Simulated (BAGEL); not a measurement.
# C3H6O (SMILES CC(C)=O) at PBE0/cc-pVDZ (density fitting with qzvpp-jkfit)

What is the energy change on altering one bond length of C3H6O at PBE0/cc-pVDZ (density fitting with qzvpp-jkfit)? 

The calculation is run with BAGEL 1.2.2.

3 further runs of the same task are left out: 3 set aside as unsound or not needed. Runs told in other sessions of the task aren't counted.

**What was measured.**

From NIST CCCBDB, for the gas: dipole moment 2.88 D.

The results are compared with them further down.

**1. The system as given**

The species is C3H6O (10 atoms), meant as a singlet with charge 0. As SMILES, `CC(C)=O`. The coordinates come from a PBE0-D4/def2-TZVP relaxation.

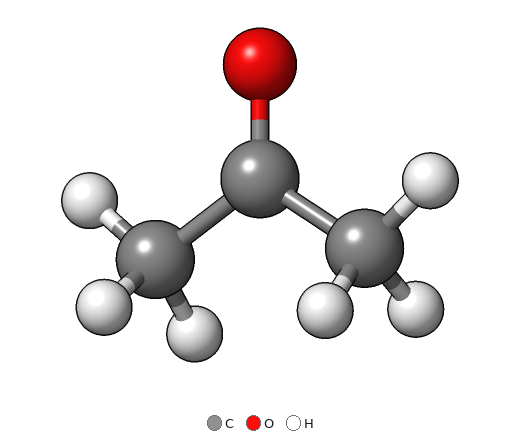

The structure, seen from a chosen angle (carbon grey, oxygen red, hydrogen white).

**2. The energy at PBE0/cc-pVDZ (density fitting with qzvpp-jkfit)**

File dft.json:

```json
{ "bagel": [

{
  "title": "molecule",
  "basis": "cc-pvdz.json",
  "df_basis": "qzvpp-jkfit",
  "angstrom": true,
  "geometry": [
    { "atom": "C", "xyz": [      -0.763500,       0.843700,      -0.605500 ] },
    { "atom": "C", "xyz": [       0.498000,       0.046700,      -0.400600 ] },
    { "atom": "C", "xyz": [       0.525100,      -0.866200,       0.797100 ] },
    { "atom": "O", "xyz": [       1.435000,       0.134800,      -1.154100 ] },
    { "atom": "H", "xyz": [      -1.637300,       0.186500,      -0.611300 ] },
    { "atom": "H", "xyz": [      -0.898500,       1.540800,       0.227000 ] },
    { "atom": "H", "xyz": [      -0.707800,       1.399400,      -1.539600 ] },
    { "atom": "H", "xyz": [      -0.233900,      -1.646100,       0.683600 ] },
    { "atom": "H", "xyz": [       1.506700,      -1.325600,       0.895800 ] },
    { "atom": "H", "xyz": [       0.276100,      -0.314000,       1.707400 ] }
  ]
},

{ "title": "ks", "xc_func": "pbe0" },

{ "title": "print", "file": "orbitals.molden", "orbitals": true }

]}
```

The basis set cc-pVDZ is read from a file made from the Basis Set Exchange's data (not shown).

On the command line:

```bash
$ BAGEL_NUM_THREADS=1 BAGEL dft.json > dft.out
```

What it wrote:

```text
* using 1 threads per process

  ===============================================================
  ===============================================================

  *** Geometry ***

  { "atom" : "C", "xyz" : [     -1.442806,      1.594362,     -1.144229 ] },
  { "atom" : "C", "xyz" : [      0.941084,      0.088250,     -0.757024 ] },
  { "atom" : "C", "xyz" : [      0.992295,     -1.636881,      1.506301 ] },
  { "atom" : "O", "xyz" : [      2.711757,      0.254735,     -2.180933 ] },
  { "atom" : "H", "xyz" : [     -3.094049,      0.352434,     -1.155190 ] },
  { "atom" : "H", "xyz" : [     -1.697919,      2.911690,      0.428968 ] },
  { "atom" : "H", "xyz" : [     -1.337548,      2.644483,     -2.909422 ] },
  { "atom" : "H", "xyz" : [     -0.442007,     -3.110678,      1.291817 ] },
  { "atom" : "H", "xyz" : [      2.847250,     -2.505021,      1.692817 ] },
  { "atom" : "H", "xyz" : [      0.521753,     -0.593374,      3.226518 ] },

  Number of auxiliary basis functions:      410

  Since a DF basis is specified, we compute 2- and 3-index integrals:
    o Being stored without compression. Storage requirement is 0.024 GB

  Number of basis functions:       86
  Number of electrons      :       32

    * METHOD: MOLECULE                             0.19

  *** Kohn-Sham DFT ***

    * Removing 19009 points whose weight is below 1.00e-10
    * Grid points: 130051

  === Nuclear Repulsion ===
   119.9187136034

       - DIIS with orbital gradients will be used.

  === KS iteration (pbe0 / cc-pvdz.json) ===
      0       -160.73928951          0.11148677           0.39
      1       -156.09135511          0.12295597           0.37
      2       -133.66981004          0.18971336           0.38
      3       -181.93228085          0.13334210           0.38
      4       -189.70798236          0.07258331           0.37
      5       -191.44461843          0.05494112           0.40
      6       -191.18010129          0.05003187           0.39
      7       -189.17017257          0.07270977           0.39
      8       -192.91714731          0.00588176           0.39
      9       -192.93357991          0.00282911           0.38
     10       -192.93823251          0.00058852           0.39
     11       -192.93840367          0.00014757           0.40
     12       -192.93841319          0.00006490           0.40
     13       -192.93841553          0.00000928           0.39
     14       -192.93841557          0.00000267           0.39
     15       -192.93841558          0.00000098           0.40
     16       -192.93841558          0.00000025           0.38
     17       -192.93841558          0.00000008           0.40
     18       -192.93841558          0.00000002           0.41
     19       -192.93841558          0.00000001           0.41
     20       -192.93841558          0.00000000           0.40
    * SCF iteration converged.

    * Permanent dipole moment:
           (    0.843681,     0.079137,    -0.678629) a.u.

    * METHOD: KS                                   9.05

    * METHOD: PRINT                                0.02

  ===============================================================
```

Run time: 9.6 s. Hardware: 1 thread of Arm Neoverse V1, shared host; peak memory 0.49 GiB.

**3. The distorted shape**

File input.json:

```json
{ "bagel": [

{
  "title": "molecule",
  "basis": "cc-pvdz.json",
  "df_basis": "qzvpp-jkfit",
  "angstrom": "true",
  "geometry": [
    { "atom": "C", "xyz": [   -1.141923,    1.082783,   -0.666966 ] },
    { "atom": "C", "xyz": [    0.498000,    0.046700,   -0.400600 ] },
    { "atom": "C", "xyz": [    0.525100,   -0.866200,    0.797100 ] },
    { "atom": "O", "xyz": [    1.435000,    0.134800,   -1.154100 ] },
    { "atom": "H", "xyz": [   -2.015723,    0.425583,   -0.672766 ] },
    { "atom": "H", "xyz": [   -1.276923,    1.779883,    0.165534 ] },
    { "atom": "H", "xyz": [   -1.086223,    1.638483,   -1.601066 ] },
    { "atom": "H", "xyz": [   -0.233900,   -1.646100,    0.683600 ] },
    { "atom": "H", "xyz": [    1.506700,   -1.325600,    0.895800 ] },
    { "atom": "H", "xyz": [    0.276100,   -0.314000,    1.707400 ] }
  ]
},
{
  "title": "ks",
  "xc_func": "pbe0"
},
{
  "title": "print",
  "file": "orbitals.molden",
  "orbitals": "true"
}

]}
```

The basis set cc-pVDZ is read from a file made from the Basis Set Exchange's data (not shown).

On the command line:

```bash
$ BAGEL_NUM_THREADS=1 BAGEL input.json > input.out
```

What it wrote:

```text
* using 1 threads per process

  ===============================================================
  ===============================================================

  *** Geometry ***

  { "atom" : "C", "xyz" : [     -2.157922,      2.046163,     -1.260383 ] },
  { "atom" : "C", "xyz" : [      0.941084,      0.088250,     -0.757024 ] },
  { "atom" : "C", "xyz" : [      0.992295,     -1.636881,      1.506301 ] },
  { "atom" : "O", "xyz" : [      2.711757,      0.254735,     -2.180933 ] },
  { "atom" : "H", "xyz" : [     -3.809164,      0.804235,     -1.271343 ] },
  { "atom" : "H", "xyz" : [     -2.413035,      3.363491,      0.312814 ] },
  { "atom" : "H", "xyz" : [     -2.052664,      3.096284,     -3.025576 ] },
  { "atom" : "H", "xyz" : [     -0.442007,     -3.110678,      1.291817 ] },
  { "atom" : "H", "xyz" : [      2.847250,     -2.505021,      1.692817 ] },
  { "atom" : "H", "xyz" : [      0.521753,     -0.593374,      3.226518 ] },

  Number of auxiliary basis functions:      410

  Since a DF basis is specified, we compute 2- and 3-index integrals:
    o Being stored without compression. Storage requirement is 0.024 GB

  Number of basis functions:       86
  Number of electrons      :       32

    * METHOD: MOLECULE                             0.20

  *** Kohn-Sham DFT ***

    * Removing 18001 points whose weight is below 1.00e-10
    * Grid points: 131059

  === Nuclear Repulsion ===
   112.3157520505

       - DIIS with orbital gradients will be used.

  === KS iteration (pbe0 / cc-pvdz.json) ===
      0       -158.22608818          0.10804829           0.41
      1       -125.82495357          0.15494200           0.40
      2       -157.14211588          0.13062794           0.39
      3       -184.56540553          0.09129456           0.41
      4       -181.01702998          0.11136247           0.39
      5       -191.89805180          0.03984924           0.38
      6       -192.54990708          0.02436031           0.40
      7       -192.19696308          0.03297022           0.40
      8       -192.79298632          0.01158199           0.40
      9       -192.87951284          0.00432775           0.40
     10       -192.89012737          0.00063667           0.39
     11       -192.89031672          0.00029758           0.38
     12       -192.89033916          0.00021057           0.38
     13       -192.89036267          0.00003871           0.38
     14       -192.89036344          0.00000679           0.38
     15       -192.89036345          0.00000523           0.38
     16       -192.89036347          0.00000087           0.38
     17       -192.89036347          0.00000035           0.38
     18       -192.89036347          0.00000011           0.38
     19       -192.89036347          0.00000009           0.38
     20       -192.89036347          0.00000001           0.39
     21       -192.89036347          0.00000001           0.38
    * SCF iteration converged.

    * Permanent dipole moment:
           (    0.589700,     0.252687,    -0.730124) a.u.

    * METHOD: KS                                   9.41

    * METHOD: PRINT                                0.02

  ===============================================================
```

Wall time 9.9 s (1 thread of Arm Neoverse V1, shared host); peak memory 0.49 GiB.

**4. Outcome**

Level: PBE0/cc-pVDZ (density fitting with qzvpp-jkfit).

| quantity | value |
| --- | --- |
| first shape: total energy | -192.93842 Eh |
| first shape: dipole moment | 2.76 D |
| first shape: HOMO energy | -6.96 eV |
| first shape: LUMO energy | -0.04 eV |
| first shape: HOMO–LUMO gap | 6.92 eV |
| distorted shape: total energy | -192.89036 Eh |
| distorted shape: dipole moment | 2.47 D |
| distorted shape: HOMO energy | -6.89 eV |
| distorted shape: LUMO energy | -0.26 eV |
| distorted shape: HOMO–LUMO gap | 6.63 eV |
| energy change with the C1–C2 bond stretched from 1.506 to 1.958 Å | 1.308 eV |

What this shows: With the C1–C2 bond stretched from 1.506 to 1.958 Å the energy rises by 1.31 eV (30 kcal/mol). The first shape isn't relaxed at this level, so the change isn't measured from a minimum. Experiment gives 2.88 D for the dipole moment (NIST CCCBDB), so the computed value is 0.12 D (4 %) too low.
